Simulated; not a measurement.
Geometry relaxation, with input and output: Ti₂₀SiCl₂ (part 1 of 3)

Ti₂₀SiCl₂ (slab, 23 atoms in the cell), computed with DFT PBE+D3(BJ), scalar-relativistic, plane waves, PAW, no spin polarisation.

The structure derives from an entry of the Crystallography Open Database. The input holds or restrains some coordinates. Forces given for the steps count only the free coordinates. It belongs to a series of runs on one base structure; here: SiCl2 put at a hollow Ti-Ti-Ti site. Figures and captions count atoms from 1; the log counts them from 0 in places.

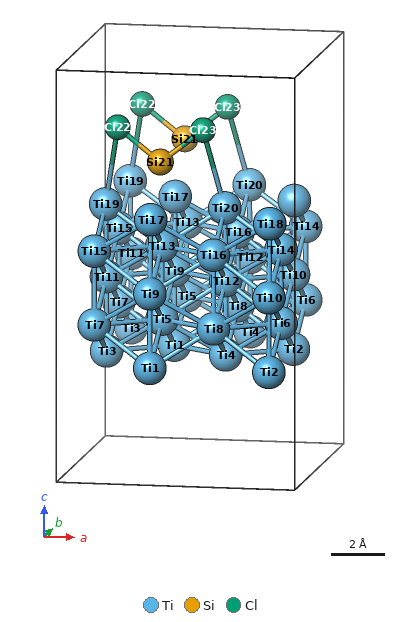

*The input geometry (ball-and-stick view of the 1 × 2 repeat of the cell, with the vacuum cut short, seen slightly off an axis; atoms are numbered from 1 in the order of the input). An atom can appear more than once, as a periodic image.*

Input
```yaml
crystal:
  lattice:
    - [9.1481646311, 0.0, 0.0]
    - [0.0, 4.9995039919, 0.0]
    - [0.0, 0.0, 26.0535058198]
  atoms:
    - { symbol: Ti, position: [0.375, 0.1666666667, 0.3262516784] }
    - { symbol: Ti, position: [0.875, 0.1666666667, 0.3262516784] }
    - { symbol: Ti, position: [0.125, 0.8333333333, 0.3262516784] }
    - { symbol: Ti, position: [0.625, 0.8333333333, 0.3262516784] }
    - { symbol: Ti, position: [0.375, 0.6666666667, 0.381646622] }
    - { symbol: Ti, position: [0.875, 0.6666666667, 0.381646622] }
    - { symbol: Ti, position: [0.125, 0.3333333333, 0.381646622] }
    - { symbol: Ti, position: [0.625, 0.3333333333, 0.381646622] }
    - { symbol: Ti, position: [0.375, 0.1701628738, 0.4358247256] }
    - { symbol: Ti, position: [0.875, 0.1701628738, 0.4358247256] }
    - { symbol: Ti, position: [0.125, 0.8298371262, 0.4358247256] }
    - { symbol: Ti, position: [0.625, 0.8298371262, 0.4358247256] }
    - { symbol: Ti, position: [0.375, 0.6640600597, 0.4900389883] }
    - { symbol: Ti, position: [0.875, 0.6640600597, 0.4900389883] }
    - { symbol: Ti, position: [0.125, 0.3359399403, 0.4900389883] }
    - { symbol: Ti, position: [0.625, 0.3359399403, 0.4900389883] }
    - { symbol: Ti, position: [0.375, 0.2029442026, 0.5438295717] }
    - { symbol: Ti, position: [0.875, 0.2029442026, 0.5438295717] }
    - { symbol: Ti, position: [0.125, 0.7970557974, 0.5438295717] }
    - { symbol: Ti, position: [0.625, 0.7970557974, 0.5438295717] }
    - { symbol: Si, position: [0.375, 0.5990185991, 0.6152211155] }
    - { symbol: Cl, position: [0.1958315655, 0.5989539334, 0.6643728833] }
    - { symbol: Cl, position: [0.5541684345, 0.5990832648, 0.6643728833] }
basis:
  ecutwfc: 420
kpoints:
  mp_grid: { grid: [3, 6, 1] }
hamiltonian:
  xc: pbe
  dispersion: d3bj
scf:
  occupations: { method: gaussian, width: 0.1 }
output:
  forces: true
  eigenvalues: true
  write_density: true
  write_potential: true
  elf: true
  volumetric_format: npy
relax:
  adjacent_minimum: "off"
  f_tol: 0.03
  max_steps: 70
  constraints: [{ sites: [0, 1, 2, 3, 4, 5, 6, 7] }]
efield:
  axis: 3
  dipole_correction: true
  ramp_width: 0.04
```

Machine: 4 threads of Arm Neoverse V1, 24 GiB of memory available, shared host.

Command:
```bash
dft run input.yaml --threads 4 --pin off --max-ram 10240MiB --backend cpu --events-out ev --progress --plain --runs-dir out
```

What the program printed
```
Engine: dft, aarch64-unknown-linux-gnu
Pseudopotentials: kind: paw
Pseudopotential: Ti, paw, valence charge 12, recommended cutoff 420 eV (normal), Ti.paw
Pseudopotential: Si, paw, valence charge 4, recommended cutoff 420 eV (normal), Si.paw
Pseudopotential: Cl, paw, valence charge 7, recommended cutoff 420 eV (normal), Cl.paw
Functional definition: PBE
  parameter kappa = 0.804
  parameter beta = 0.06672455060314922
  exchange = pbe_x(kappa = kappa, mu = beta*pi^2/3)
  correlation = pbe_c(beta = beta)
Crystal: 23 atoms, lattice volume = 1191.591 Å³
Basis set: ecut = 420 eV, 23365 PW (Γ), exchange–correlation on 128×72×360 points (8 copies of the dense FFT grid, shifted against one another)
Bands: 155, of which v1, the nominal top of the filled ones, is band 129 counted from 1 (128 counted from 0)
Symmetry: 1 space group operations
Space group: P1 (ITA 1), of the structure as read, at distance tolerance 1.1e-4 Å
k-points: 10 of 18 (time reversal used)
Non-local potential: Ti, projectors of the file, l = 0: 3, l = 1: 2, l = 2: 3, l = 3: 1
Non-local potential: Si, projectors of the file, l = 0: 2, l = 1: 2, l = 2: 2
Non-local potential: Cl, projectors of the file, l = 0: 2, l = 1: 2, l = 2: 2
PAW form: soft (Blöchl's): semilocal exchange-correlation on the pseudo side does not see the compensation charge
PAW one-centre angular grid: Ti, 590 points (default); XC on 64 Gauss nodes
PAW one-centre angular grid: Si, 110 points (default); XC on 64 Gauss nodes
PAW one-centre angular grid: Cl, 110 points (default); XC on 64 Gauss nodes
Initial density: superposition of atomic densities (neutral atoms: chi_scale 0, normalization atom), corrected by the library's trained network
Initial wavefunctions: pseudopotential atomic-orbital guess
Functional: x = pbe(κ = 0.804, μ = 0.2195149727645171), c = pbe(β = 0.06672455060314922)
SCF iter   1: F=—  HF=-52789.908722 eV  |F-HF|=—  |Δ(HF+E_count)|=         —  Δρ=8.32e-3  dr2=5.10e0  ethr=1.77e-3  p=-0.270 e·Å  D=-4.10e-2 V/Å  ΔV_dip=1.07 eV  dr2_dipole=1.02e0  V_vac-E_F(+/−)=4.35/3.28 eV  ⟨swp⟩=10.3  Hψ=7906  notcnv=0
efield: sawtooth ramp at fractional position 0.9753 (placed from the atoms, in the widest stretch of the axis that holds none; the zero of the levels goes with the place), width 0.0400; the density the first Hamiltonian is built on has a dipole p = -0.270 e·Å; the dipole correction subtracts the counter field D = -4.10e-2 V/Å, which shifts the + side's vacuum level by +1.07 eV against the − side's; the planar-averaged density in the ramp window peaks in size at 3.1e-5 e/Å³
preconditioner: auto → LDOS  [metal: Δε(μ)=0.013 eV  Ē_g=2.707 eV  σ=0.100 eV  W_gap=0.08  n_scr=200 (ndim 8)  ℏωp=10.4 eV  f_vac=0.583  D(μ)=21.77/eV (n_scr^D=116)  β→1.0]
SCF iter   2: F=—  HF=-52789.830117 eV  |F-HF|=—  |Δ(HF+E_count)|=   7.86e-2  Δρ=5.47e-3  dr2=1.08e0  ethr=1.77e-3  p=-0.322 e·Å  D=-4.88e-2 V/Å  ΔV_dip=1.27 eV  dr2_dipole=3.01e-2  V_vac-E_F(+/−)=4.54/3.27 eV  ⟨swp⟩=2.1  Hψ=1986  notcnv=0  defer=75
SCF iter   3: F=—  HF=-52789.770969 eV  |F-HF|=—  |Δ(HF+E_count)|=   5.91e-2  Δρ=1.45e-3  dr2=5.70e-2  ethr=4.20e-4  p=-0.315 e·Å  D=-4.79e-2 V/Å  ΔV_dip=1.25 eV  dr2_dipole=7.35e-4  V_vac-E_F(+/−)=4.48/3.23 eV  ⟨swp⟩=2.2  Hψ=2030  notcnv=0  defer=75
SCF iter   4: F=—  HF=-52789.768359 eV  |F-HF|=—  |Δ(HF+E_count)|=   2.61e-3  Δρ=5.97e-4  dr2=8.46e-3  ethr=2.21e-5  p=-0.321 e·Å  D=-4.87e-2 V/Å  ΔV_dip=1.27 eV  dr2_dipole=3.20e-6  V_vac-E_F(+/−)=4.48/3.21 eV  ⟨swp⟩=2.9  Hψ=2053  notcnv=0  defer=75
SCF iter   5: F=—  HF=-52789.767863 eV  |F-HF|=—  |Δ(HF+E_count)|=   4.96e-4  Δρ=1.46e-4  dr2=8.09e-4  ethr=3.28e-6  p=-0.324 e·Å  D=-4.92e-2 V/Å  ΔV_dip=1.28 eV  dr2_dipole=5.81e-6  V_vac-E_F(+/−)=4.48/3.20 eV  ⟨swp⟩=2.1  Hψ=1928  notcnv=0  defer=74
SCF iter   6: F=—  HF=-52789.767916 eV  |F-HF|=—  |Δ(HF+E_count)|=   5.31e-5  Δρ=7.25e-5  dr2=1.47e-4  ethr=3.14e-7  p=-0.326 e·Å  D=-4.96e-2 V/Å  ΔV_dip=1.29 eV  dr2_dipole=1.09e-5  V_vac-E_F(+/−)=4.48/3.19 eV  ⟨swp⟩=2.3  Hψ=1903  notcnv=0  defer=74
SCF iter   7: F=—  HF=-52789.767930 eV  |F-HF|=—  |Δ(HF+E_count)|=   1.38e-5  Δρ=3.20e-5  dr2=3.01e-5  ethr=5.70e-8  p=-0.328 e·Å  D=-4.98e-2 V/Å  ΔV_dip=1.30 eV  dr2_dipole=4.13e-7  V_vac-E_F(+/−)=4.48/3.18 eV  ⟨swp⟩=2.6  Hψ=1987  notcnv=0  defer=74
SCF iter   8: F=-52789.767931 eV  HF=-52789.767933 eV  |F-HF|=2.10e-6  |Δ(HF+E_count)|=   3.24e-6  Δρ=1.17e-5  dr2=5.01e-6  ethr=8.72e-9  p=-0.329 e·Å  D=-5.00e-2 V/Å  ΔV_dip=1.30 eV  dr2_dipole=3.85e-7  V_vac-E_F(+/−)=4.48/3.18 eV  ⟨swp⟩=31.9  Hψ=16438  notcnv=0
SCF 1 converged in 8 iterations: F = -52789.767931 eV  dr2 = 5.01e-6
  greatest PAW one-centre occupation: 0.999 electrons in one spin orbital (limit 2), on the Ti atom at site 9 (counted from 0), in its partial waves of l = 0
relax step   1: F+E_penalty+E_count = -52789.76793076 eV  Δ(F+E_penalty+E_count) = +0.000e0 eV  max|allowed force component| = 2.308e0 eV/Å  Δτ_max = 0.0000 Å  (8 SCF iters, dr2 threshold 2.25e-5 eV, accepted)
Initial density: handed on by an earlier stage of this run
Initial wavefunctions: those handed on with the density
iter 1 solved again at ethr=6.25e-4 eV; its pass at ethr=3.10e-3 eV (dr2=1.61e0 eV) is discarded
SCF iter   1: F=—  HF=-52790.435594 eV  |F-HF|=—  |Δ(HF+E_count)|=         —  Δρ=5.95e-3  dr2=1.97e0  ethr=6.25e-4  p=-0.329 e·Å  D=-5.00e-2 V/Å  ΔV_dip=1.30 eV  dr2_dipole=2.19e-1  V_vac-E_F(+/−)=4.48/3.17 eV  ⟨swp⟩=1.7  Hψ=4713  notcnv=0  defer=54
efield: sawtooth ramp at fractional position 0.9753 (handed on by an earlier solve), width 0.0400; the density the first Hamiltonian is built on has a dipole p = -0.329 e·Å; the dipole correction subtracts the counter field D = -5.00e-2 V/Å, which shifts the + side's vacuum level by +1.30 eV against the − side's; the planar-averaged density in the ramp window peaks in size at 3.1e-7 e/Å³
eigensolver tolerance schedule calibrated: the retry pair's looser diagonalisation under-reported the residual by θ = 0.18 (0.26/decade); ethr = c·dr2/N_el runs at the constant in force after the calibration composes with the one it found (an armed cap, an earlier calibration), c = 1.5e-2
preconditioner: auto → LDOS  [metal: Δε(μ)=0.031 eV  Ē_g=2.707 eV  σ=0.100 eV  W_gap=0.17  n_scr=200 (ndim 8)  ℏωp=10.4 eV  f_vac=0.585  D(μ)=21.68/eV (n_scr^D=116)  β→1.0]
SCF iter   2: F=—  HF=-52790.403071 eV  |F-HF|=—  |Δ(HF+E_count)|=   3.25e-2  Δρ=5.15e-3  dr2=1.13e0  ethr=1.14e-4  p=-0.355 e·Å  D=-5.40e-2 V/Å  ΔV_dip=1.41 eV  dr2_dipole=2.21e-3  V_vac-E_F(+/−)=4.59/3.18 eV  ⟨swp⟩=3.3  Hψ=3469  notcnv=0  defer=54
SCF iter   3: F=—  HF=-52790.341039 eV  |F-HF|=—  |Δ(HF+E_count)|=   6.20e-2  Δρ=1.31e-3  dr2=4.60e-2  ethr=6.52e-5  p=-0.353 e·Å  D=-5.36e-2 V/Å  ΔV_dip=1.40 eV  dr2_dipole=1.01e-3  V_vac-E_F(+/−)=4.57/3.17 eV  ⟨swp⟩=2.4  Hψ=2512  notcnv=0  defer=50
SCF iter   4: F=—  HF=-52790.338426 eV  |F-HF|=—  |Δ(HF+E_count)|=   2.61e-3  Δρ=3.84e-4  dr2=3.40e-3  ethr=2.66e-6  p=-0.351 e·Å  D=-5.32e-2 V/Å  ΔV_dip=1.39 eV  dr2_dipole=5.53e-7  V_vac-E_F(+/−)=4.56/3.17 eV  ⟨swp⟩=3.1  Hψ=3107  notcnv=0  defer=50
SCF iter   5: F=—  HF=-52790.338393 eV  |F-HF|=—  |Δ(HF+E_count)|=   3.35e-5  Δρ=9.40e-5  dr2=1.59e-4  ethr=1.96e-7  p=-0.350 e·Å  D=-5.32e-2 V/Å  ΔV_dip=1.39 eV  dr2_dipole=1.24e-6  V_vac-E_F(+/−)=4.56/3.17 eV  ⟨swp⟩=2.3  Hψ=2327  notcnv=0  defer=50
SCF iter   6: F=-52790.338450 eV  HF=-52790.338453 eV  |F-HF|=3.43e-6  |Δ(HF+E_count)|=   6.05e-5  Δρ=3.62e-5  dr2=2.78e-5  ethr=5.79e-9  p=-0.350 e·Å  D=-5.32e-2 V/Å  ΔV_dip=1.38 eV  dr2_dipole=6.10e-9  V_vac-E_F(+/−)=4.56/3.17 eV  ⟨swp⟩=27.9  Hψ=16128  notcnv=0
SCF 2 converged in 6 iterations: F = -52790.338450 eV  dr2 = 2.78e-5
[... from here on the iterations of each SCF are left out, up to the last one ...]
relax step   2: F+E_penalty+E_count = -52790.33844968 eV  Δ(F+E_penalty+E_count) = -5.705e-1 eV  max|allowed force component| = 1.234e0 eV/Å  Δτ_max = 0.1942 Å  (6 SCF iters, dr2 threshold 1.00e-4 eV, accepted)
[... from here on the SCF iterations and repeated set-up lines of each step are left out, up to the last step ...]
SCF 3 converged in 6 iterations: F = -52790.909265 eV  dr2 = 5.60e-5
relax step   3: F+E_penalty+E_count = -52790.90926469 eV  Δ(F+E_penalty+E_count) = -5.708e-1 eV  max|allowed force component| = 6.972e-1 eV/Å  Δτ_max = 0.1959 Å  (6 SCF iters, dr2 threshold 9.52e-5 eV, accepted)
SCF 4 converged in 6 iterations: F = -52791.353108 eV  dr2 = 1.87e-5
relax step   4: F+E_penalty+E_count = -52791.35310804 eV  Δ(F+E_penalty+E_count) = -4.438e-1 eV  max|allowed force component| = 5.060e-1 eV/Å  Δτ_max = 0.1916 Å  (6 SCF iters, dr2 threshold 1.00e-4 eV, accepted)
SCF 5 converged in 6 iterations: F = -52791.626463 eV  dr2 = 4.68e-5
relax step   5: F+E_penalty+E_count = -52791.62646332 eV  Δ(F+E_penalty+E_count) = -2.734e-1 eV  max|allowed force component| = 3.636e-1 eV/Å  Δτ_max = 0.1950 Å  (6 SCF iters, dr2 threshold 8.18e-5 eV, accepted)
SCF 6 converged in 7 iterations: F = -52791.783926 eV  dr2 = 8.12e-6
relax step   6: F+E_penalty+E_count = -52791.78392647 eV  Δ(F+E_penalty+E_count) = -1.575e-1 eV  max|allowed force component| = 2.591e-1 eV/Å  Δτ_max = 0.1949 Å  (7 SCF iters, dr2 threshold 6.83e-5 eV, accepted)
SCF 7 converged in 6 iterations: F = -52791.843660 eV  dr2 = 7.96e-6
relax step   7: F+E_penalty+E_count = -52791.84365961 eV  Δ(F+E_penalty+E_count) = -5.973e-2 eV  max|allowed force component| = 2.171e-1 eV/Å  Δτ_max = 0.2000 Å  (6 SCF iters, dr2 threshold 3.41e-5 eV, accepted)
SCF 8 converged in 7 iterations: F = -52791.917085 eV  dr2 = 2.44e-6
relax step   8: F+E_penalty+E_count = -52791.91708516 eV  Δ(F+E_penalty+E_count) = -7.343e-2 eV  max|allowed force component| = 2.089e-1 eV/Å  Δτ_max = 0.1953 Å  (7 SCF iters, dr2 threshold 2.39e-5 eV, accepted)
SCF 9 converged in 7 iterations: F = -52792.017178 eV  dr2 = 4.64e-6
relax step   9: F+E_penalty+E_count = -52792.01717754 eV  Δ(F+E_penalty+E_count) = -1.001e-1 eV  max|allowed force component| = 4.332e-1 eV/Å  Δτ_max = 0.1952 Å  (7 SCF iters, dr2 threshold 3.06e-5 eV, accepted)
SCF 10 converged in 6 iterations: F = -52792.167553 eV  dr2 = 4.84e-5
relax step  10: F+E_penalty+E_count = -52792.16755293 eV  Δ(F+E_penalty+E_count) = -1.504e-1 eV  max|allowed force component| = 3.611e-1 eV/Å  Δτ_max = 0.1953 Å  (6 SCF iters, dr2 threshold 1.00e-4 eV, accepted)
SCF 11 converged in 6 iterations: F = -52792.300927 eV  dr2 = 2.46e-5
relax step  11: F+E_penalty+E_count = -52792.30092684 eV  Δ(F+E_penalty+E_count) = -1.334e-1 eV  max|allowed force component| = 3.987e-1 eV/Å  Δτ_max = 0.1910 Å  (6 SCF iters, dr2 threshold 9.06e-5 eV, accepted)
SCF 12 converged in 6 iterations: F = -52792.404828 eV  dr2 = 3.15e-5
relax step  12: F+E_penalty+E_count = -52792.40482776 eV  Δ(F+E_penalty+E_count) = -1.039e-1 eV  max|allowed force component| = 2.833e-1 eV/Å  Δτ_max = 0.1914 Å  (6 SCF iters, dr2 threshold 1.00e-4 eV, accepted)
SCF 13 converged in 6 iterations: F = -52792.465932 eV  dr2 = 2.50e-5
relax step  13: F+E_penalty+E_count = -52792.46593172 eV  Δ(F+E_penalty+E_count) = -6.110e-2 eV  max|allowed force component| = 3.906e-1 eV/Å  Δτ_max = 0.1959 Å  (6 SCF iters, dr2 threshold 4.05e-5 eV, accepted)
SCF 14 converged in 7 iterations: F = -52792.571711 eV  dr2 = 1.18e-5
relax step  14: F+E_penalty+E_count = -52792.57171095 eV  Δ(F+E_penalty+E_count) = -1.058e-1 eV  max|allowed force component| = 5.904e-1 eV/Å  Δτ_max = 0.1943 Å  (7 SCF iters, dr2 threshold 7.70e-5 eV, accepted)
SCF 15 converged in 7 iterations: F = -52792.753016 eV  dr2 = 7.09e-5
relax step  15: F+E_penalty+E_count = -52792.75301608 eV  Δ(F+E_penalty+E_count) = -1.813e-1 eV  max|allowed force component| = 8.690e-1 eV/Å  Δτ_max = 0.1935 Å  (7 SCF iters, dr2 threshold 1.00e-4 eV, accepted)
SCF 16 converged in 8 iterations: F = -52792.965766 eV  dr2 = 7.16e-6
relax step  16: F+E_penalty+E_count = -52792.96576641 eV  Δ(F+E_penalty+E_count) = -2.128e-1 eV  max|allowed force component| = 7.363e-1 eV/Å  Δτ_max = 0.1945 Å  (8 SCF iters, dr2 threshold 1.00e-4 eV, accepted)
SCF 17 converged in 7 iterations: F = -52793.103787 eV  dr2 = 2.68e-5
relax step  17: F+E_penalty+E_count = -52793.10378746 eV  Δ(F+E_penalty+E_count) = -1.380e-1 eV  max|allowed force component| = 4.386e-1 eV/Å  Δτ_max = 0.2000 Å  (7 SCF iters, dr2 threshold 1.00e-4 eV, accepted)
SCF 18 converged in 6 iterations: F = -52793.070010 eV  dr2 = 2.04e-5
relax step  18: F+E_penalty+E_count = -52793.07000962 eV  Δ(F+E_penalty+E_count) = +3.378e-2 eV  max|allowed force component| = 6.587e-1 eV/Å  Δτ_max = 0.1930 Å  (6 SCF iters, dr2 threshold 6.83e-5 eV, rejected (line search))
SCF 19 converged in 8 iterations: F = -52793.185808 eV  dr2 = 7.11e-8
relax step  19: F+E_penalty+E_count = -52793.18580825 eV  Δ(F+E_penalty+E_count) = -8.202e-2 eV  max|allowed force component| = 2.394e-1 eV/Å  Δτ_max = 0.0959 Å  (8 SCF iters, accepted)
SCF 20 converged in 6 iterations: F = -52793.229896 eV  dr2 = 3.13e-6
relax step  20: F+E_penalty+E_count = -52793.22989593 eV  Δ(F+E_penalty+E_count) = -4.409e-2 eV  max|allowed force component| = 2.781e-1 eV/Å  Δτ_max = 0.0974 Å  (6 SCF iters, dr2 threshold 1.71e-5 eV, accepted)
SCF 21 converged in 6 iterations: F = -52793.295567 eV  dr2 = 1.28e-5
relax step  21: F+E_penalty+E_count = -52793.29556724 eV  Δ(F+E_penalty+E_count) = -6.567e-2 eV  max|allowed force component| = 1.859e-1 eV/Å  Δτ_max = 0.1462 Å  (6 SCF iters, dr2 threshold 2.30e-5 eV, accepted)
SCF 22 converged in 7 iterations: F = -52793.354177 eV  dr2 = 6.88e-6
relax step  22: F+E_penalty+E_count = -52793.35417705 eV  Δ(F+E_penalty+E_count) = -5.861e-2 eV  max|allowed force component| = 2.899e-1 eV/Å  Δτ_max = 0.1905 Å  (7 SCF iters, dr2 threshold 1.55e-5 eV, accepted)
SCF 23 converged in 7 iterations: F = -52793.404730 eV  dr2 = 3.07e-6
relax step  23: F+E_penalty+E_count = -52793.40473012 eV  Δ(F+E_penalty+E_count) = -5.055e-2 eV  max|allowed force component| = 4.003e-1 eV/Å  Δτ_max = 0.1416 Å  (7 SCF iters, dr2 threshold 3.76e-5 eV, accepted)
SCF 24 converged in 6 iterations: F = -52793.479498 eV  dr2 = 6.09e-5
relax step  24: F+E_penalty+E_count = -52793.47949767 eV  Δ(F+E_penalty+E_count) = -7.477e-2 eV  max|allowed force component| = 2.126e-1 eV/Å  Δτ_max = 0.1957 Å  (6 SCF iters, dr2 threshold 1.00e-4 eV, accepted)
SCF 25 converged in 7 iterations: F = -52793.539225 eV  dr2 = 9.54e-6
relax step  25: F+E_penalty+E_count = -52793.53922495 eV  Δ(F+E_penalty+E_count) = -5.973e-2 eV  max|allowed force component| = 1.872e-1 eV/Å  Δτ_max = 0.1939 Å  (7 SCF iters, dr2 threshold 1.27e-5 eV, accepted)
SCF 26 converged in 8 iterations: F = -52793.615587 eV  dr2 = 1.84e-6
relax step  26: F+E_penalty+E_count = -52793.61558727 eV  Δ(F+E_penalty+E_count) = -7.636e-2 eV  max|allowed force component| = 2.184e-1 eV/Å  Δτ_max = 0.1943 Å  (8 SCF iters, dr2 threshold 9.88e-6 eV, accepted)
SCF 27 converged in 7 iterations: F = -52793.702207 eV  dr2 = 1.59e-5
relax step  27: F+E_penalty+E_count = -52793.70220727 eV  Δ(F+E_penalty+E_count) = -8.662e-2 eV  max|allowed force component| = 2.546e-1 eV/Å  Δτ_max = 0.1948 Å  (7 SCF iters, dr2 threshold 3.70e-5 eV, accepted)
SCF 28 converged in 6 iterations: F = -52793.792905 eV  dr2 = 4.42e-5
relax step  28: F+E_penalty+E_count = -52793.79290509 eV  Δ(F+E_penalty+E_count) = -9.070e-2 eV  max|allowed force component| = 3.052e-1 eV/Å  Δτ_max = 0.1976 Å  (6 SCF iters, dr2 threshold 6.48e-5 eV, accepted)
SCF 29 converged in 5 iterations: F = -52793.885964 eV  dr2 = 6.39e-5
relax step  29: F+E_penalty+E_count = -52793.88596369 eV  Δ(F+E_penalty+E_count) = -9.306e-2 eV  max|allowed force component| = 3.275e-1 eV/Å  Δτ_max = 0.1953 Å  (5 SCF iters, dr2 threshold 9.32e-5 eV, accepted)
SCF 30 converged in 6 iterations: F = -52793.981792 eV  dr2 = 1.26e-5
relax step  30: F+E_penalty+E_count = -52793.98179210 eV  Δ(F+E_penalty+E_count) = -9.583e-2 eV  max|allowed force component| = 3.325e-1 eV/Å  Δτ_max = 0.1968 Å  (6 SCF iters, dr2 threshold 1.00e-4 eV, accepted)
SCF 31 converged in 6 iterations: F = -52794.081297 eV  dr2 = 2.20e-5
```
